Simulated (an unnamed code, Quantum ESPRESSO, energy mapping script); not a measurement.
**Spin model of MnSe from collinear orders**

How strongly do the moments of MnSe couple under PBE+U (4.32 eV), QE, GBRV? The plan is to run several orders and fit a Heisenberg model.

Calculated with Quantum ESPRESSO 7.5; PBE with U = 4.32 eV on Mn d, ortho-atomic projectors, occupation width 0.15 eV; plane waves, U on orthogonalised atomic orbitals unless named otherwise, collinear spin, no spin–orbit coupling.

The database entry behind the starting cell is an old determination (1938), so it need not match the best structure at ambient conditions.

## 1. Starting point

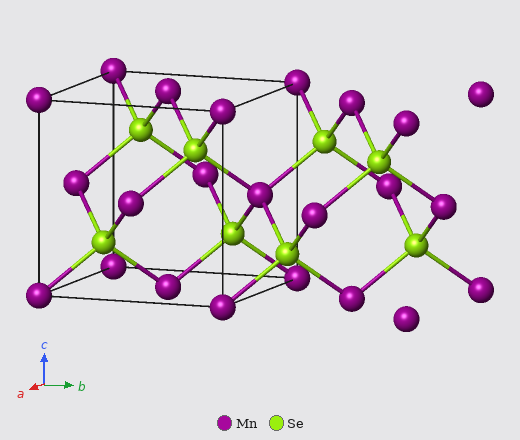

The cell as given, slightly off an axis (manganese purple, selenium green). 1×2×1 cells are drawn. This picture shows the conventional cell, with its axes. Bonds to atoms that aren't drawn are left out. Some periodic images of atoms are drawn too.

Structure file:

```cif
data_structure
_symmetry_space_group_name_H-M 'F-43m'
_symmetry_Int_Tables_number 216
_cell_length_a 5.8200
_cell_length_b 5.8200
_cell_length_c 5.8200
_cell_angle_alpha 90.000
_cell_angle_beta 90.000
_cell_angle_gamma 90.000
_cell_volume 197.14
loop_
_atom_site_label
_atom_site_type_symbol
_atom_site_symmetry_multiplicity
_atom_site_Wyckoff_symbol
_atom_site_fract_x
_atom_site_fract_y
_atom_site_fract_z
_atom_site_occupancy
Mn1 Mn 4 a 0.00000 0.00000 0.00000 1
Se1 Se 4 d 0.25000 0.25000 0.75000 1
```

The U corrects the self-interaction that lets semilocal functionals spread d and f electrons too far. Its value here is typed, not computed. These runs use Quantum ESPRESSO. Settings are also changed on purpose: occupation width 0.15 eV.

## 2. Parallel start in cell A (4 atoms)

The parallel order is the zero of energy for this cell and mesh.

The potential files are GBRV's for PBE; pw.x takes the functional from them.

pw.in reads:

```
&control
  calculation = 'scf'
  prefix = 'pw'
  outdir = './tmp/'
  pseudo_dir = './pseudo/'
  verbosity = 'low'
/
&system
  ibrav = 0
  nat = 4
  ntyp = 2
  ecutwfc = 45
  ecutrho = 360
  nbnd = 38
  occupations = 'smearing'
  smearing = 'fd'
  degauss = 0.0110248
  nspin = 2
  starting_magnetization(1) = 0.3000
/
&electrons
  conv_thr = 1.0e-08
  electron_maxstep = 120
  mixing_beta = 0.3
  mixing_mode = 'plain'
/
ATOMIC_SPECIES
  Mn 54.9380 Mn.upf
  Se 78.9710 Se.upf
CELL_PARAMETERS angstrom
  0.00000000 -2.91000000 -2.91000000
  -2.91000000 0.00000000 -2.91000000
  2.91000000 2.91000000 -5.82000000
ATOMIC_POSITIONS crystal
  Mn 0.50000000 0.50000000 0.50000000
  Mn 0.00000000 0.00000000 0.00000000
  Se 0.12500000 0.12500000 0.62500000
  Se 0.62500000 0.62500000 0.12500000
K_POINTS automatic
  7 7 7 0 0 0
HUBBARD {ortho-atomic}
U Mn-3d 4.32
```

Run with:

```bash
> OMP_NUM_THREADS=1 mpirun -n 4 pw.x -nk 4 -in pw.in > pw.out
```

What it wrote:

```text
Program PWSCF v.7.5 starts
[...]
unit-cell volume          =     665.1745 (a.u.)^3
     number of atoms/cell      =            4
[...]
number of electrons       =        42.00
     number of Kohn-Sham states=           38
     kinetic-energy cutoff     =      45.0000  Ry
     charge density cutoff     =     360.0000  Ry
     scf convergence threshold =      1.0E-08
[...]
Exchange-correlation= SLA  PW   PBE  PBE
[...]
Hubbard projectors: ortho-atomic
     Hubbard parameters of DFT+U (Dudarev formulation) in eV:
[...]
atomic species   magnetization
[...]
6 Sym. Ops. (no inversion) found
[...]
number of k points=    44  Fermi-Dirac smearing, width (Ry)=  0.0110
[...]
Number of occupied Hubbard levels =   10.0000
     Atomic wfc used for Hubbard projectors are orthogonalized
[...]
iteration #  1     ecut=    45.00 Ry     beta= 0.30
[...]
Number of occupied Hubbard levels =    9.9741
     total energy              =    -509.43393049 Ry
     estimated scf accuracy    <       0.95028798 Ry
     total magnetization       =    10.00 Bohr mag/cell
     absolute magnetization    =    10.00 Bohr mag/cell
     iteration #  2     ecut=    45.00 Ry     beta= 0.30
[...]
total energy              =    -509.59468410 Ry
     estimated scf accuracy    <       0.04773720 Ry
     total magnetization       =    10.00 Bohr mag/cell
     absolute magnetization    =    10.00 Bohr mag/cell
     iteration #  3     ecut=    45.00 Ry     beta= 0.30
[...]
total energy              =    -509.61068278 Ry
     estimated scf accuracy    <       0.01854727 Ry
     total magnetization       =    10.00 Bohr mag/cell
     absolute magnetization    =    10.00 Bohr mag/cell
     iteration #  4     ecut=    45.00 Ry     beta= 0.30
[...]
total energy              =    -509.61200050 Ry
     estimated scf accuracy    <       0.00258942 Ry
     total magnetization       =    10.00 Bohr mag/cell
     absolute magnetization    =    10.00 Bohr mag/cell
     iteration #  5     ecut=    45.00 Ry     beta= 0.30
[...]
total energy              =    -509.61232840 Ry
     estimated scf accuracy    <       0.00023284 Ry
     total magnetization       =    10.00 Bohr mag/cell
     absolute magnetization    =    10.00 Bohr mag/cell
     iteration #  6     ecut=    45.00 Ry     beta= 0.30
[...]
total energy              =    -509.61240722 Ry
     estimated scf accuracy    <       0.00006629 Ry
     total magnetization       =    10.00 Bohr mag/cell
     absolute magnetization    =    10.00 Bohr mag/cell
     iteration #  7     ecut=    45.00 Ry     beta= 0.30
[...]
total energy              =    -509.61243766 Ry
     estimated scf accuracy    <       0.00003085 Ry
     total magnetization       =    10.00 Bohr mag/cell
     absolute magnetization    =    10.00 Bohr mag/cell
     iteration #  8     ecut=    45.00 Ry     beta= 0.30
[...]
total energy              =    -509.61244516 Ry
     estimated scf accuracy    <       0.00000020 Ry
     total magnetization       =    10.00 Bohr mag/cell
     absolute magnetization    =    10.00 Bohr mag/cell
     iteration #  9     ecut=    45.00 Ry     beta= 0.30
[...]
total energy              =    -509.61244583 Ry
     estimated scf accuracy    <       0.00000008 Ry
     total magnetization       =    10.00 Bohr mag/cell
     absolute magnetization    =    10.00 Bohr mag/cell
     iteration # 10     ecut=    45.00 Ry     beta= 0.30
[...]
total energy              =    -509.61244596 Ry
     estimated scf accuracy    <       0.00000004 Ry
     total magnetization       =    10.00 Bohr mag/cell
     absolute magnetization    =    10.00 Bohr mag/cell
     iteration # 11     ecut=    45.00 Ry     beta= 0.30
[...]
Magnetic moment per site  (integrated on atomic sphere of radius R)
     atom   1 (R=0.253)  charge= 13.0600  magn=  4.4396
     atom   2 (R=0.253)  charge= 13.0603  magn=  4.4397
     atom   3 (R=0.253)  charge=  3.9027  magn=  0.0199
     atom   4 (R=0.253)  charge=  3.9031  magn=  0.0199
     End of self-consistent calculation
     =================== HUBBARD OCCUPATIONS ===================
     ------------------------ ATOM    1 ------------------------
     Tr[ns(  1)] (up, down, total) =   4.96473  0.25234  5.21707
     Atomic magnetic moment for atom   1 =   4.71239
     SPIN  1
     eigenvalues:
       0.991  0.991  0.991  0.997  0.997
     eigenvectors (columns):
      -0.000  0.000 -0.000 -0.555 -0.832
      -0.577 -0.255  0.776  0.000 -0.000
      -0.577 -0.544 -0.609 -0.000  0.000
       0.000 -0.000 -0.000  0.832 -0.555
      -0.577  0.799 -0.167  0.000  0.000
     occupation matrix ns (before diag.):
       0.997  0.000  0.000  0.000 -0.000
       0.000  0.991 -0.000  0.000 -0.000
       0.000 -0.000  0.991 -0.000 -0.000
[...]
------ SPIN UP ------------
          k = 0.0000 0.0000-0.0000 (  3381 PWs)   bands (ev):
   -75.5611 -75.5611 -44.2893 -44.2875 -44.2875 -44.2873 -44.2872 -44.2872
    -6.6616  -6.1227   0.5286   0.5286   0.5287   0.6948   0.6948   1.2805
     1.2805   1.3580   1.3580   1.4503   1.8283   5.9181   5.9181   6.9330
     6.9330   6.9331   7.7948   9.5728  12.5191  12.5191  12.5191  12.9845
    12.9845  14.0906  17.2976  17.5146  17.7340  17.7340
          k = 0.0505 0.0505-0.0505 (  3396 PWs)   bands (ev):
   -75.5611 -75.5611 -44.2892 -44.2875 -44.2875 -44.2874 -44.2872 -44.2872
    -6.6367  -6.1513   0.5284   0.5404   0.5404   0.6913   0.6913   1.1548
     1.2786   1.2786   1.3468   1.3468   2.2621   5.9639   5.9639   6.3979
     6.8749   6.8749   8.2528   9.5769  12.4785  12.6051  12.6051  13.0135
    13.0135  13.9692  17.0566  17.2499  17.2500  17.6992
          k = 0.1010 0.1010-0.1010 (  3402 PWs)   bands (ev):
   -75.5611 -75.5611 -44.2888 -44.2877 -44.2875 -44.2875 -44.2873 -44.2873
    -6.5660  -6.2302   0.5355   0.5721   0.5721   0.6785   0.6785   0.8566
[...]
13.0792  13.5970  16.7314  16.7314  16.7616  17.4722
          k = 0.1515 0.1515-0.1515 (  3390 PWs)   bands (ev):
[...]
13.1140  13.1140  16.5454  16.5454  16.7664  16.8039
          k =-0.1515 0.0505-0.0505 (  3422 PWs)   bands (ev):
[...]
13.4784  14.5259  16.0128  17.3904  17.4523  18.1471
          k =-0.1010 0.1010-0.1010 (  3419 PWs)   bands (ev):
[...]
13.5938  14.3268  16.7314  16.7315  17.0036  17.4966
          k =-0.0505 0.1515-0.1515 (  3410 PWs)   bands (ev):
[...]
13.6721  13.7407  16.1322  16.7281  16.7566  18.0403
          k = 0.0000 0.2020-0.2020 (  3399 PWs)   bands (ev):
[...]
13.2333  13.8557  15.7796  16.1944  17.0127  18.2168
          k =-0.3030-0.1010 0.1010 (  3399 PWs)   bands (ev):
[...]
13.3209  13.8336  15.4942  15.7960  17.6357  17.8316
          k =-0.2525-0.0505 0.0505 (  3387 PWs)   bands (ev):
[...]
13.4792  13.6130  15.0651  16.2560  17.8063  17.9000
          k =-0.2020-0.0000 0.0000 (  3416 PWs)   bands (ev):
[...]
k =-0.3030 0.1010-0.1010 (  3394 PWs)   bands (ev):
[...]
k =-0.2525 0.1515-0.1515 (  3380 PWs)   bands (ev):
[...]
k =-0.2020 0.2020-0.2020 (  3382 PWs)   bands (ev):
[...]
k =-0.1515 0.2525-0.2525 (  3381 PWs)   bands (ev):
[...]
k =-0.4546-0.0505 0.0505 (  3388 PWs)   bands (ev):
[...]
k =-0.4041 0.0000-0.0000 (  3393 PWs)   bands (ev):
[...]
k =-0.3536 0.0505-0.0505 (  3404 PWs)   bands (ev):
[... cut ...]
[...]
k =-0.2525 0.1515-0.1515 (  3380 PWs)   bands (ev):
[...]
k =-0.4546-0.0505 0.0505 (  3388 PWs)   bands (ev):
[...]
k =-0.6061-0.0000 0.0000 (  3409 PWs)   bands (ev):
[...]
k =-0.2525-0.0505-0.1515 (  3387 PWs)   bands (ev):
[...]
k =-0.1010 0.1010-0.3030 (  3397 PWs)   bands (ev):
[...]
k =-0.4041-0.2020 0.0000 (  3392 PWs)   bands (ev):
[...]
k =-0.4041 0.0000-0.2020 (  3395 PWs)   bands (ev):
[...]
k =-0.3536 0.0505-0.2525 (  3388 PWs)   bands (ev):
[...]
k =-0.3030 0.1010-0.3030 (  3380 PWs)   bands (ev):
[...]
k =-0.2525 0.1515-0.3536 (  3379 PWs)   bands (ev):
[...]
k =-0.5556-0.1515-0.0505 (  3384 PWs)   bands (ev):
[...]
k =-0.5051-0.1010-0.1010 (  3395 PWs)   bands (ev):
[...]
k =-0.4546-0.0505-0.1515 (  3386 PWs)   bands (ev):
[...]
k = 0.5051-0.3030 0.1010 (  3387 PWs)   bands (ev):
[...]
k = 0.6061-0.2020 0.0000 (  3387 PWs)   bands (ev):
[...]
k = 0.6566-0.1515-0.0505 (  3399 PWs)   bands (ev):
[...]
k = 0.3536-0.4546 0.2525 (  3390 PWs)   bands (ev):
[...]
16.5812  17.3211  17.8360  18.1653  19.0460  19.8367
          k = 0.5556-0.4546 0.0505 (  3390 PWs)   bands (ev):
[...]
15.9309  15.9737  17.3615  17.6111  19.1515  19.2233
          k = 0.6061-0.4041 0.0000 (  3386 PWs)   bands (ev):
[...]
15.4151  15.6931  17.6038  18.2204  18.5410  19.3795
          k = 0.6566-0.3536-0.0505 (  3400 PWs)   bands (ev):
[...]
10.4959  10.6250  12.4376  13.2677  13.5673  13.7914  14.4191  14.8703
    15.2437  15.2476  17.6907  18.1842  18.6562  19.8202
          k = 0.4546-0.5556 0.1515 (  3381 PWs)   bands (ev):
   -70.4322 -70.4322 -39.2723 -39.2723 -39.2711 -39.2709 -39.2705 -39.2705
    -5.7533  -5.7263   2.6005   2.6563   3.4952   3.6671   4.3544   4.3775
     8.6399   8.7362   9.4124   9.4562   9.6532   9.7434  10.2218  10.2383
    10.3347  10.3979  12.2866  12.3486  13.6592  13.7861  14.7641  15.3377
    15.8472  15.9170  17.3422  17.6045  19.2712  19.5972
     the Fermi energy is     7.4620 ev
!    total energy              =    -509.61244605 Ry
     estimated scf accuracy    <          1.1E-09 Ry
     smearing contrib. (-TS)   =      -0.00018633 Ry
     internal energy E=F+TS    =    -509.61225972 Ry
     The total energy is F=E-TS. E is the sum of the following terms:
     one-electron contribution =    -326.39304168 Ry
     hartree contribution      =     173.55133287 Ry
     xc contribution           =    -112.99932982 Ry
     ewald contribution        =    -243.85749284 Ry
     Hubbard energy            =       0.08627175 Ry
     total magnetization       =    10.00 Bohr mag/cell
     absolute magnetization    =    10.00 Bohr mag/cell
     convergence has been achieved in  11 iterations
=------------------------------------------------------------------------------=
   JOB DONE.
=------------------------------------------------------------------------------=
```

It took 57 s on 4 MPI ranks of Arm Neoverse V2, shared host; peak memory 0.71 GiB; 3.8 min of CPU time.

Spin moment in the sphere by atom:

```tsv
atom	spin moment in the sphere (μB)
Mn1	4.44
Mn2	4.44
Se3	0.02
Se4	0.02
```

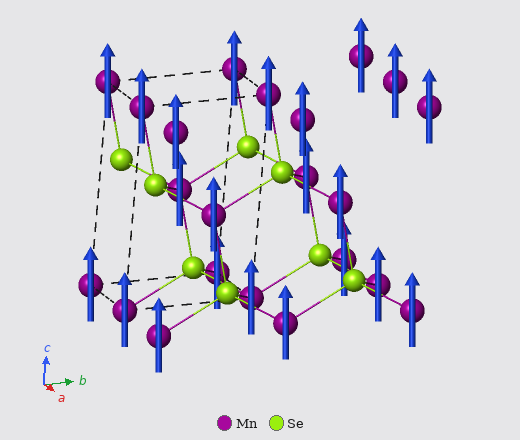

Spin moment in the sphere as arrows, the longest 4.44 μB. Up and down stand for the sign. Arrows give size and sign along the axis of quantisation, drawn up and down the page. Bonds to atoms that aren't drawn are left out. 2×2×1 cells are drawn. Some periodic images of atoms are drawn too.

The run ends ferromagnetic.

## 3. Compensated +− start in cell A (4 atoms)

This order reverses 6 of the 12 neighbours at 4.12 Å, 6 of the 6 neighbours at 5.82 Å and 12 of the 24 neighbours at 7.13 Å, counted for an average magnetic atom.

Edit pw.in of step 2 so:

```diff
@@ -10,6 +10,6 @@
   nat = 4
-  ntyp = 2
+  ntyp = 3
   ecutwfc = 45
   ecutrho = 360
-  nbnd = 38
+  nbnd = 33
   occupations = 'smearing'
@@ -19,2 +19,3 @@
   starting_magnetization(1) = 0.3000
+  starting_magnetization(2) = -0.3000
 /
@@ -27,3 +28,4 @@
 ATOMIC_SPECIES
-  Mn 54.9380 Mn.upf
+  Mn1 54.9380 Mn.upf
+  Mn2 54.9380 Mn.upf
   Se 78.9710 Se.upf
@@ -34,4 +36,4 @@
 ATOMIC_POSITIONS crystal
-  Mn 0.50000000 0.50000000 0.50000000
-  Mn 0.00000000 0.00000000 0.00000000
+  Mn1 0.50000000 0.50000000 0.50000000
+  Mn2 0.00000000 0.00000000 0.00000000
   Se 0.12500000 0.12500000 0.62500000
@@ -41,2 +43,3 @@
 HUBBARD {ortho-atomic}
-U Mn-3d 4.32
+U Mn1-3d 4.32
+U Mn2-3d 4.32
```

What it wrote:

```text
[banner, memory and clock lines left out]
Program PWSCF v.7.5 starts
[...]
unit-cell volume          =     665.1745 (a.u.)^3
     number of atoms/cell      =            4
[...]
number of electrons       =        42.00
     number of Kohn-Sham states=           33
     kinetic-energy cutoff     =      45.0000  Ry
     charge density cutoff     =     360.0000  Ry
     scf convergence threshold =      1.0E-08
[...]
Exchange-correlation= SLA  PW   PBE  PBE
[...]
Hubbard projectors: ortho-atomic
     Hubbard parameters of DFT+U (Dudarev formulation) in eV:
[...]
atomic species   magnetization
[...]
6 Sym. Ops. (no inversion) found
[...]
number of k points=    44  Fermi-Dirac smearing, width (Ry)=  0.0110
[...]
Number of occupied Hubbard levels =   10.0000
     Atomic wfc used for Hubbard projectors are orthogonalized
[...]
iteration #  1     ecut=    45.00 Ry     beta= 0.30
[...]
Number of occupied Hubbard levels =    9.9912
     total energy              =    -509.43916291 Ry
     estimated scf accuracy    <       0.95345617 Ry
     total magnetization       =     0.00 Bohr mag/cell
     absolute magnetization    =     9.70 Bohr mag/cell
     iteration #  2     ecut=    45.00 Ry     beta= 0.30
[...]
total energy              =    -509.59996240 Ry
     estimated scf accuracy    <       0.04925388 Ry
     total magnetization       =     0.00 Bohr mag/cell
     absolute magnetization    =     9.74 Bohr mag/cell
     iteration #  3     ecut=    45.00 Ry     beta= 0.30
[...]
total energy              =    -509.61801500 Ry
     estimated scf accuracy    <       0.02002682 Ry
     total magnetization       =    -0.00 Bohr mag/cell
     absolute magnetization    =     9.73 Bohr mag/cell
[...]
total energy              =    -509.62075560 Ry
[...]
iteration # 11     ecut=    45.00 Ry     beta= 0.30
[...]
total energy              =    -509.62075567 Ry
     estimated scf accuracy    <       0.00000004 Ry
     total magnetization       =    -0.00 Bohr mag/cell
     absolute magnetization    =     9.77 Bohr mag/cell
     iteration # 12     ecut=    45.00 Ry     beta= 0.30
[...]
Magnetic moment per site  (integrated on atomic sphere of radius R)
     atom   1 (R=0.253)  charge= 13.0657  magn=  4.3872
     atom   2 (R=0.253)  charge= 13.0660  magn= -4.3873
     atom   3 (R=0.253)  charge=  3.8980  magn=  0.0074
[...]
k = 0.0505 0.0505-0.0505 (  3396 PWs)   bands (ev):
[...]
13.8814
          k = 0.1010 0.1010-0.1010 (  3402 PWs)   bands (ev):
[...]
14.0259
          k = 0.1515 0.1515-0.1515 (  3390 PWs)   bands (ev):
[...]
k =-0.1515 0.0505-0.0505 (  3422 PWs)   bands (ev):
[...]
k =-0.1010 0.1010-0.1010 (  3419 PWs)   bands (ev):
[...]
k =-0.0505 0.1515-0.1515 (  3410 PWs)   bands (ev):
[...]
k = 0.0000 0.2020-0.2020 (  3399 PWs)   bands (ev):
[...]
k =-0.3030-0.1010 0.1010 (  3399 PWs)   bands (ev):
[...]
k =-0.2525-0.0505 0.0505 (  3387 PWs)   bands (ev):
[...]
k =-0.2020-0.0000 0.0000 (  3416 PWs)   bands (ev):
[...]
[... cut ...]
[...]
k =-0.6061-0.0000 0.0000 (  3409 PWs)   bands (ev):
[...]
k =-0.2525-0.0505-0.1515 (  3387 PWs)   bands (ev):
[...]
k =-0.4041-0.2020 0.0000 (  3392 PWs)   bands (ev):
[...]
k =-0.3030 0.1010-0.3030 (  3380 PWs)   bands (ev):
[...]
k =-0.2525 0.1515-0.3536 (  3379 PWs)   bands (ev):
[...]
k =-0.5556-0.1515-0.0505 (  3384 PWs)   bands (ev):
[...]
k =-0.5051-0.1010-0.1010 (  3395 PWs)   bands (ev):
[...]
k =-0.4546-0.0505-0.1515 (  3386 PWs)   bands (ev):
[...]
k = 0.5051-0.3030 0.1010 (  3387 PWs)   bands (ev):
[...]
k = 0.6061-0.2020 0.0000 (  3387 PWs)   bands (ev):
[...]
k = 0.6566-0.1515-0.0505 (  3399 PWs)   bands (ev):
[...]
k = 0.3536-0.4546 0.2525 (  3390 PWs)   bands (ev):
[...]
k = 0.5556-0.4546 0.0505 (  3390 PWs)   bands (ev):
[...]
k = 0.6061-0.4041 0.0000 (  3386 PWs)   bands (ev):
[...]
k = 0.6566-0.3536-0.0505 (  3400 PWs)   bands (ev):
[...]
14.8027
          k = 0.4546-0.5556 0.1515 (  3381 PWs)   bands (ev):
[...]
2.6949   3.6248   4.1564   4.6055   4.8555   8.8435   9.2620   9.6155
     9.9556  10.2155  11.5026  11.7480  12.6273  13.4494  14.1540  14.7834
    15.4300
     the Fermi energy is     7.3900 ev
!    total energy              =    -509.62075573 Ry
     estimated scf accuracy    <          3.6E-09 Ry
     smearing contrib. (-TS)   =      -0.00002394 Ry
     internal energy E=F+TS    =    -509.62073180 Ry
     The total energy is F=E-TS. E is the sum of the following terms:
     one-electron contribution =    -326.50127089 Ry
     hartree contribution      =     173.62192218 Ry
     xc contribution           =    -112.98061626 Ry
     ewald contribution        =    -243.85749284 Ry
     Hubbard energy            =       0.09672600 Ry
     total magnetization       =    -0.00 Bohr mag/cell
     absolute magnetization    =     9.77 Bohr mag/cell
     convergence has been achieved in  12 iterations
```

Run time: 57 s. Hardware: 4 MPI ranks; peak memory 0.81 GiB.

Spin moment in the sphere by atom:

```tsv
atom	spin moment in the sphere (μB)
Mn1	4.39
Mn2	-4.39
Se3	0.01
Se4	-0.01
```

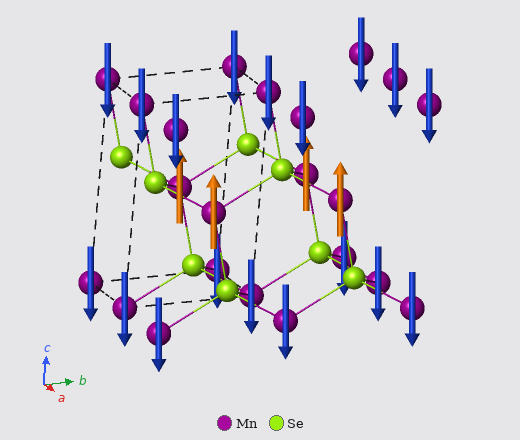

Spin moment in the sphere as arrows, the longest 4.39 μB. Up and down stand for the sign. Arrows give size and sign along the axis of quantisation, drawn up and down the page. The two directions have two colours. Bonds to atoms that aren't drawn are left out. 2×2×1 cells are drawn. Some periodic images of atoms are drawn too.

The run ends antiferromagnetic, 57.08 meV a magnetic atom below the parallel order of its cell.

## 4. Parallel start in cell B (4 atoms)

A new cell needs its own zero of energy.

This run holds the same structure in another cell (c 7.128 → 5.820 Å, α 73.2 → 90.0°, β 73.2 → 90.0°, γ 60.0 → 90.0°).

pw.in reads:

```
&control
  calculation = 'scf'
  prefix = 'pw'
  outdir = './tmp/'
  pseudo_dir = './pseudo/'
  verbosity = 'low'
/
&system
  ibrav = 0
  nat = 4
  ntyp = 2
  ecutwfc = 45
  ecutrho = 360
  nbnd = 38
  occupations = 'smearing'
  smearing = 'fd'
  degauss = 0.0110248
  nspin = 2
  starting_magnetization(1) = 0.3000
/
&electrons
  conv_thr = 1.0e-08
  electron_maxstep = 120
  mixing_beta = 0.3
  mixing_mode = 'plain'
/
ATOMIC_SPECIES
  Mn 54.9380 Mn.upf
  Se 78.9710 Se.upf
CELL_PARAMETERS angstrom
  0.00000000 -2.91000000 -2.91000000
  0.00000000 2.91000000 -2.91000000
  5.82000000 0.00000000 0.00000000
ATOMIC_POSITIONS crystal
  Mn 0.50000000 0.50000000 0.50000000
  Mn 0.00000000 0.00000000 0.00000000
  Se 0.00000000 0.50000000 0.75000000
  Se 0.50000000 0.00000000 0.25000000
K_POINTS automatic
  6 6 4 0 0 0
HUBBARD {ortho-atomic}
U Mn-3d 4.32
```

What it wrote:

```text
[banner, memory and clock lines left out]
Program PWSCF v.7.5 starts
[...]
unit-cell volume          =     665.1745 (a.u.)^3
     number of atoms/cell      =            4
[...]
number of electrons       =        42.00
     number of Kohn-Sham states=           38
     kinetic-energy cutoff     =      45.0000  Ry
     charge density cutoff     =     360.0000  Ry
[...]
The total energy is F=E-TS. E is the sum of the following terms:
     one-electron contribution =    -326.39388689 Ry
     hartree contribution      =     173.55252385 Ry
     xc contribution           =    -112.99958306 Ry
     ewald contribution        =    -243.85749284 Ry
     Hubbard energy            =       0.08626962 Ry
     total magnetization       =    10.00 Bohr mag/cell
     absolute magnetization    =    10.00 Bohr mag/cell
     convergence has been achieved in  11 iterations
[key lines of the parts left out:]
!    total energy              =    -509.61237441 Ry
the Fermi energy is     7.4510 ev
```

Wall time 37 s (4 MPI ranks); peak memory 0.75 GiB; 2.4 min of CPU time.

The run ends ferromagnetic. For each magnetic atom its energy differs from the parallel run of the first cell by 0.55 meV, an error that one common reference would have brought in.

[end of part 1 of 2]

[Logs and program files are shortened in this print: banners, set-up blocks, solver, clock and traceback lines can be left out without a mark of their own.]

[Logs are printed without paths, hosts, clocks, repeated set-up lines and the standing remarks that a program may print on its own settings, such as how far it seeks lower states.]

[Hosts, paths, dates, database ids (printed as entryN), source tags and the programs' standing remarks are cut or masked in the printed files.]

[Where a cell is said to come from a database of computed structures, the database is the Materials Project.]
